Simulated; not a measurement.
Run report: CH6OSn, nudged elastic band

System: CH6OSn.
Method: RKS PBE0-D4/def2-SVP.

Figures and captions count atoms from 1; the log counts them from 0 in places.

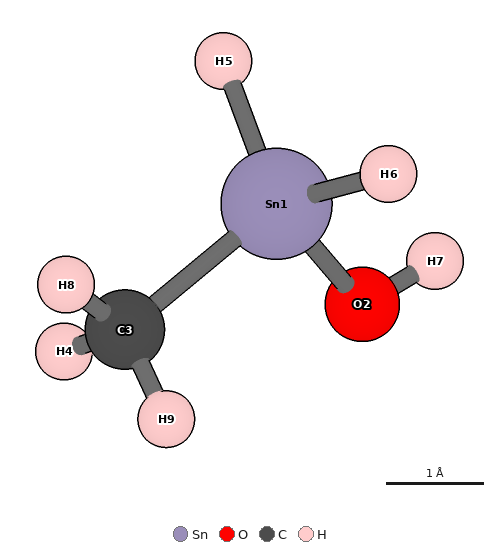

Fig. 1: The starting structure (ball-and-stick view, seen at a tilt; atoms are numbered from 1 in the order of the input). Sticks mark near contacts.

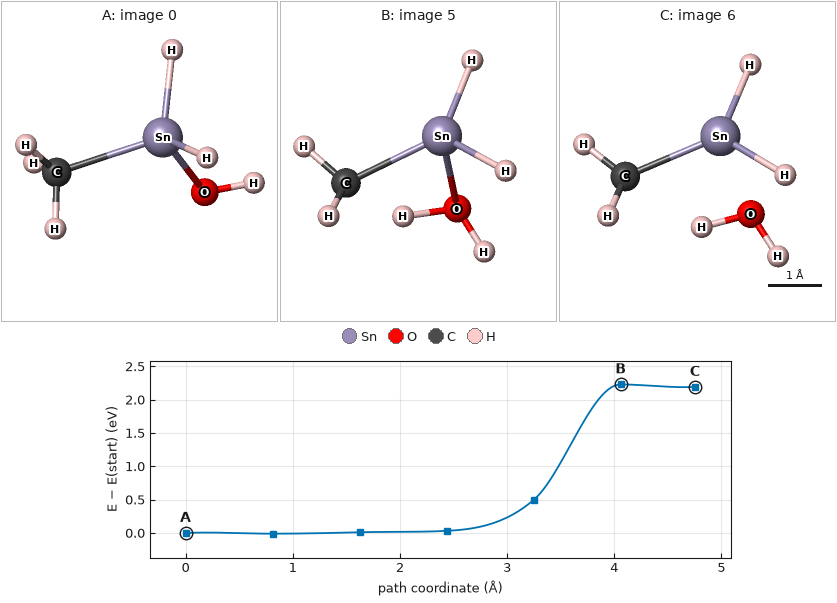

Fig. 2: Images of the last band (counted from 0; ball-and-stick, seen at a tilt) above the energy along the path; the line is a cubic interpolation that uses the forces. The highest image is number 5, 2.230 eV above the start and 0.039 eV above the end (the climbing image); the end lies 2.191 eV above the start. The path is 4.75 Å long. The band converged in 11 iterations. The end points carry forces over 0.1 eV/Å, so they aren't fully relaxed minima and the barriers are approximate.

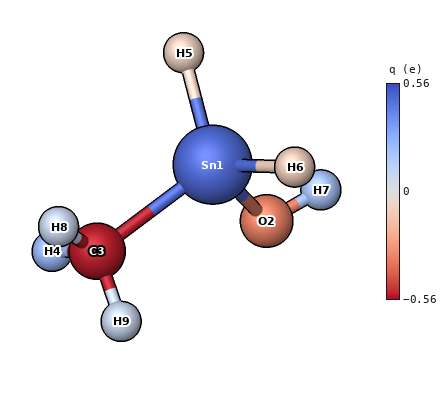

Fig. 3: Mulliken charges, as the colour of each atom (ball-and-stick view, seen at a tilt; atoms are numbered from 1 in the order of the input). By element: Sn +0.48, O −0.33, C −0.53 and H −0.10 to +0.23 e.

These pictures come from the run below.

Input file
```yaml
crystal:
  periodic: [false, false, false]
  atoms:
    - {symbol: Sn, position_ang: [-0.040849, 0.330719, 0.697691]}
    - {symbol: O, position_ang: [1.825094, 0.761055, 0.217025]}
    - {symbol: C, position_ang: [-0.712488, -0.750937, -1.001628]}
    - {symbol: H, position_ang: [-0.599183, -0.128827, -1.889258]}
    - {symbol: H, position_ang: [-0.877834, 1.805023, 0.952952]}
    - {symbol: H, position_ang: [-0.017195, -0.594049, 2.141136]}
    - {symbol: H, position_ang: [2.292184, 1.259973, 0.889830]}
    - {symbol: H, position_ang: [-1.760154, -1.031599, -0.890586]}
    - {symbol: H, position_ang: [-0.109576, -1.651359, -1.117159]}
basis:
  gaussian: {orbitals: def2-SVP}
hamiltonian: {xc: pbe0, dispersion: d4}
neb:
  images: 5
  climbing: true
  max_iterations: 40
  initial_path: idpp
  final_atoms:
    - {symbol: Sn, position_ang: [-0.647745, 0.034134, 0.912329]}
    - {symbol: O, position_ang: [1.420287, 1.060688, -0.222562]}
    - {symbol: C, position_ang: [-0.915494, -0.876387, -0.819769]}
    - {symbol: H, position_ang: [1.091806, 0.478594, -0.934729]}
    - {symbol: H, position_ang: [-1.209098, 1.593055, 1.285934]}
    - {symbol: H, position_ang: [0.331069, -0.597526, 2.156235]}
    - {symbol: H, position_ang: [2.307120, 0.757240, -0.001789]}
    - {symbol: H, position_ang: [-1.691768, -0.515875, -1.485235]}
    - {symbol: H, position_ang: [-0.686178, -1.933924, -0.890412]}
```

Run as:
```bash
dft run in.yaml --threads 4 --pin off --events-out ev --progress --plain --max-ram 9574MiB
```

Log
```
Functional definition: PBE0
  name "PBE0"
  cite "Adamo & Barone, J. Chem. Phys. 110, 6158 (1999) doi:10.1063/1.478522"
  cite "Perdew, Burke & Ernzerhof, Phys. Rev. Lett. 77, 3865 (1996) doi:10.1103/PhysRevLett.77.3865"
  parent pbe
  parameter a = 0.25
  parameter kappa = 0.804
  parameter beta = 0.06672455060314922
  exchange = (1 - a)*pbe_x(kappa = kappa, mu = beta*pi^2/3) + a*exact_x
  correlation = pbe_c(beta = beta)
999 factors; integrals over basis functions are off by at most 3.6e-4 eV
mean field evaluation 1: about -8998.6381 eV, gradient 6.4e1 eV
mean field evaluation 2: about -8980.6484 eV, gradient 1.1e2 eV
mean field evaluation 4: about -9006.9427 eV, gradient 6.2e0 eV
mean field evaluation 8: about -9007.0568 eV, gradient 3.3e-2 eV
mean field -9007.05679476 eV, -331.0032320051 hartree, gradient 3.6e-5 eV, S^2 0.000000; 0 other end points of the search recorded, 0 dependent functions left out
the calculation of the forces begins
reference -9007.05682442 eV, -331.0032330951 hartree; 21, 21 occupied and 63, 63 virtual orbitals, 999 factors
1001 factors; integrals over basis functions are off by at most 8.2e-4 eV
mean field evaluation 16: about -8968.2387 eV, gradient 1.0e2 eV
mean field -9004.85761715 eV, -330.9224137186 hartree, gradient 5.0e-5 eV, S^2 0.000000; 0 other end points of the search recorded, 0 dependent functions left out
[... from here on the field's lines of each further geometry are left out, up to the last ...]
WARN: NEB end point (image 0): max|allowed force component| = 3.322e-1 eV/Å (the criterion of neb.relax_end_points is 1.000e-2). That is over neb.f_tol: it is no minimum, so the barrier can be far off. Relax it first
WARN: NEB end point (image 6): max|allowed force component| = 3.552e-1 eV/Å (the criterion of neb.relax_end_points is 1.000e-2). That is over neb.f_tol: it is no minimum, so the barrier can be far off. Relax it first
NEB iter   1: max|band force component| = 3.095e0 eV/Å  barrier→ = 4.1866 eV  barrier← = 1.9954 eV  Δτ_max = 0.2000 Å  (180 SCF iters)
NEB iter   2: max|band force component| = 3.255e0 eV/Å  barrier→ = 2.7512 eV  barrier← = 0.5601 eV  Δτ_max = 0.2000 Å  (146 SCF iters)
NEB iter   3: max|band force component| = 2.892e0 eV/Å  barrier→ = 2.3374 eV  barrier← = 0.1462 eV  Δτ_max = 0.2000 Å  (141 SCF iters)
NEB iter   4: max|band force component| = 3.581e0 eV/Å  barrier→ = 2.3404 eV  barrier← = 0.1492 eV  Δτ_max = 0.1002 Å  (146 SCF iters)
NEB iter   5: max|band force component| = 6.087e-1 eV/Å  barrier→ = 2.2336 eV  barrier← = 0.0424 eV  Δτ_max = 0.1622 Å  (145 SCF iters)
NEB iter   6: max|band force component| = 1.055e0 eV/Å  barrier→ = 2.2387 eV  barrier← = 0.0475 eV  Δτ_max = 0.0807 Å  (144 SCF iters)
NEB iter   7: max|band force component| = 2.766e-1 eV/Å  barrier→ = 2.2372 eV  barrier← = 0.0460 eV  CI = image 5  Δτ_max = 0.1581 Å  (137 SCF iters)
NEB iter   8: max|band force component| = 1.641e-1 eV/Å  barrier→ = 2.2322 eV  barrier← = 0.0410 eV  CI = image 5  Δτ_max = 0.1175 Å  (142 SCF iters)
NEB iter   9: max|band force component| = 1.524e-1 eV/Å  barrier→ = 2.2309 eV  barrier← = 0.0397 eV  CI = image 5  Δτ_max = 0.0465 Å  (147 SCF iters)
NEB iter  10: max|band force component| = 1.037e-1 eV/Å  barrier→ = 2.2305 eV  barrier← = 0.0393 eV  CI = image 5  Δτ_max = 0.0571 Å  (134 SCF iters)
the calculation of the forces begins
reference -9004.85455751 eV, -330.9223012789 hartree; 21, 21 occupied and 63, 63 virtual orbitals, 1001 factors
these checks for a lower state are left out or cut short: stability, starts, cluster_reference, orbital_swaps, neighbouring_geometries, increment
1001 factors; integrals over basis functions are off by at most 9.8e-4 eV
mean field -9004.80739878 eV, -330.9205682273 hartree, gradient 2.5e-6 eV, S^2 0.000000; 0 other end points of the search recorded, 0 dependent functions left out
the calculation of the forces begins
reference -9004.80742738 eV, -330.9205692785 hartree; 21, 21 occupied and 63, 63 virtual orbitals, 1001 factors
NEB iter  11: max|band force component| = 4.990e-2 eV/Å  barrier→ = 2.2302 eV  barrier← = 0.0390 eV  CI = image 5  CI's point: of a kind that is not told: the force calls were inconclusive, a negative curvature could not be distinguished from the path's own, the only one lies far off the path, or fixed occupations may fill a level only in part  Δτ_max = 0.0000 Å  (1010 SCF iters)
Total energy: -9004.94666818 eV, -330.9256862836 hartree
Atom 0 at    -0.488317     0.162736     0.950344 Å, force    -0.003771    -0.009471    -0.003716 eV/Å
Atom 1 at     1.069234     1.056597    -0.443530 Å, force    -0.034434     0.055612    -0.000021 eV/Å
Atom 2 at    -0.590079    -0.935011    -0.789642 Å, force     0.003962    -0.004572     0.000369 eV/Å
Atom 3 at     0.642658     0.220136    -0.989744 Å, force     0.044552     0.000836     0.017780 eV/Å
Atom 4 at    -1.341410     1.607780     1.295200 Å, force     0.002291    -0.000682     0.002903 eV/Å
Atom 5 at     0.551392    -0.228838     2.263863 Å, force    -0.002085     0.003279    -0.001564 eV/Å
Atom 6 at     2.019676     0.946912    -0.302501 Å, force    -0.002127    -0.044067    -0.017102 eV/Å
Atom 7 at    -1.541166    -0.836780    -1.333426 Å, force    -0.006314     0.000552     0.000119 eV/Å
Atom 8 at    -0.321989    -1.993531    -0.650562 Å, force    -0.002073    -0.001488     0.001232 eV/Å
Dipole moment:     0.216973     0.009545     0.306621 e Å
```

The last band as extended XYZ (Å, eV, eV/Å)
```
9
Properties=species:S:1:pos:R:3:forces:R:3 image=0 energy=-9007.17684
Sn   -0.0408    0.3307    0.6977   -0.2158  -0.0055   0.1516
O     1.8251    0.7611    0.2170    0.3322  -0.0076  -0.2599
C    -0.7125   -0.7509   -1.0016   -0.0008   0.0731   0.1443
H    -0.5992   -0.1288   -1.8893    0.0339   0.1757  -0.2514
H    -0.8778    1.8050    0.9530   -0.0866   0.0764   0.0071
H    -0.0172   -0.5940    2.1411   -0.0340  -0.0746   0.0824
H     2.2922    1.2600    0.8898    0.0906   0.1011   0.1399
H    -1.7602   -1.0316   -0.8906   -0.2923  -0.0846   0.0189
H    -0.1096   -1.6514   -1.1172    0.1729  -0.2540  -0.0331
9
Properties=species:S:1:pos:R:3:forces:R:3 image=1 energy=-9007.18708
Sn   -0.0232    0.3152    0.7143    0.0044   0.0015  -0.0021
O     1.7529    0.9780    0.0918   -0.0036  -0.0019   0.0024
C    -0.7031   -0.8119   -0.9682    0.0003   0.0013   0.0032
H    -0.2478   -0.3807   -1.8707   -0.0004   0.0011  -0.0027
H    -1.0203    1.6741    1.0659    0.0005   0.0000  -0.0005
H     0.2101   -0.6355    2.1305   -0.0009  -0.0003   0.0007
H     2.2179    1.4867    0.7646    0.0001   0.0001  -0.0005
H    -1.7973   -0.7659   -1.0548   -0.0001  -0.0027   0.0000
H    -0.3892   -1.8602   -0.8733   -0.0004   0.0009  -0.0007
9
Properties=species:S:1:pos:R:3:forces:R:3 image=2 energy=-9007.16563
Sn   -0.0678    0.3670    0.7234    0.0151   0.0137  -0.0192
O     1.5126    1.3513   -0.0001   -0.0213  -0.0287   0.0048
C    -0.6649   -0.8578   -0.9264   -0.0057  -0.0017  -0.0154
H     0.0277   -0.6320   -1.7500   -0.0098  -0.0100  -0.0012
H    -1.2386    1.5411    1.1711    0.0095   0.0006  -0.0067
H     0.4405   -0.5359    2.0992    0.0109  -0.0006  -0.0087
H     2.2675    1.3219    0.5958    0.0187   0.0338   0.0385
H    -1.6917   -0.6330   -1.2445   -0.0095  -0.0054   0.0096
H    -0.5852   -1.9226   -0.6685   -0.0078  -0.0018  -0.0020
9
Properties=species:S:1:pos:R:3:forces:R:3 image=3 energy=-9007.14447
Sn   -0.1340    0.4038    0.8143    0.0506   0.0269  -0.0354
O     1.3643    1.5563    0.1652   -0.0162   0.0172   0.0761
C    -0.5648   -0.8697   -0.8607   -0.0184   0.0034   0.0428
H     0.1712   -0.5787   -1.6230   -0.0166  -0.0613  -0.0885
H    -1.3554    1.5392    1.1915   -0.0009  -0.0084  -0.0175
H     0.3875   -0.4561    2.2114   -0.0087  -0.0141  -0.0113
H     2.1500    1.0321   -0.0244    0.0244   0.0263   0.0074
H    -1.5744   -0.6925   -1.2550   -0.0119   0.0040   0.0143
H    -0.4442   -1.9344   -0.6192   -0.0022   0.0061   0.0121
9
Properties=species:S:1:pos:R:3:forces:R:3 image=4 energy=-9006.67823
Sn   -0.2700    0.3443    0.9009    0.4527   0.3429  -0.0872
O     1.1416    1.2882   -0.2105    0.0841   0.4635   0.3985
C    -0.5345   -0.8774   -0.8174    0.0963   0.0991  -0.0205
H     0.3019   -0.2655   -1.2512   -0.6692  -0.9169  -0.5231
H    -1.3704    1.5920    1.2853   -0.0698  -0.0524  -0.0043
H     0.4851   -0.3044    2.2965   -0.0593  -0.0961   0.0493
H     2.0311    0.9227   -0.1659   -0.0156   0.0070   0.1949
H    -1.4856   -0.7580   -1.3548    0.0935   0.0764   0.0170
H    -0.2991   -1.9420   -0.6828    0.0873   0.0765  -0.0245
9
Properties=species:S:1:pos:R:3:forces:R:3 image=5 energy=-9004.94664
Sn   -0.4883    0.1627    0.9503   -0.0038  -0.0095  -0.0037
O     1.0692    1.0566   -0.4435   -0.0344   0.0556   0.0000
C    -0.5901   -0.9350   -0.7896    0.0040  -0.0046   0.0004
H     0.6427    0.2201   -0.9897    0.0446   0.0008   0.0178
H    -1.3414    1.6078    1.2952    0.0023  -0.0007   0.0029
H     0.5514   -0.2288    2.2639   -0.0021   0.0033  -0.0016
H     2.0197    0.9469   -0.3025   -0.0021  -0.0441  -0.0171
H    -1.5412   -0.8368   -1.3334   -0.0063   0.0006   0.0001
H    -0.3220   -1.9935   -0.6506   -0.0021  -0.0015   0.0012
9
Properties=species:S:1:pos:R:3:forces:R:3 image=6 energy=-9004.98564
Sn   -0.5860    0.0670    0.9514    0.0458   0.0988   0.0614
O     1.2456    1.1956   -0.4593   -0.1801   0.2027   0.0872
C    -0.8390   -1.0823   -0.6348    0.1466   0.1433   0.0245
H     0.9539    0.4909   -1.0695    0.0154  -0.1067  -0.0528
H    -1.3286    1.5767    1.1841   -0.0537   0.0927   0.0192
H     0.5480   -0.2725    2.1775    0.0720  -0.0294   0.0809
H     2.1778    1.0376   -0.2770    0.1246  -0.1070  -0.0081
H    -1.6985   -0.9105   -1.2729   -0.2975   0.0607  -0.2242
H    -0.4732   -2.1025   -0.5994    0.1271  -0.3552   0.0119
```

Key numbers

| quantity | value |
| --- | --- |
| outcome | converged |
| highest image above the start | 2.230 eV |
| highest image above the end | 0.039 eV |
| dipole moment (one image of the band) | 1.80 D |
| hardware | 4 threads of Arm Neoverse V2, 23 GiB of memory available, shared host |
| wall time | 92 s (CPU time 5.4 min) |
| peak memory | 0.43 GiB |
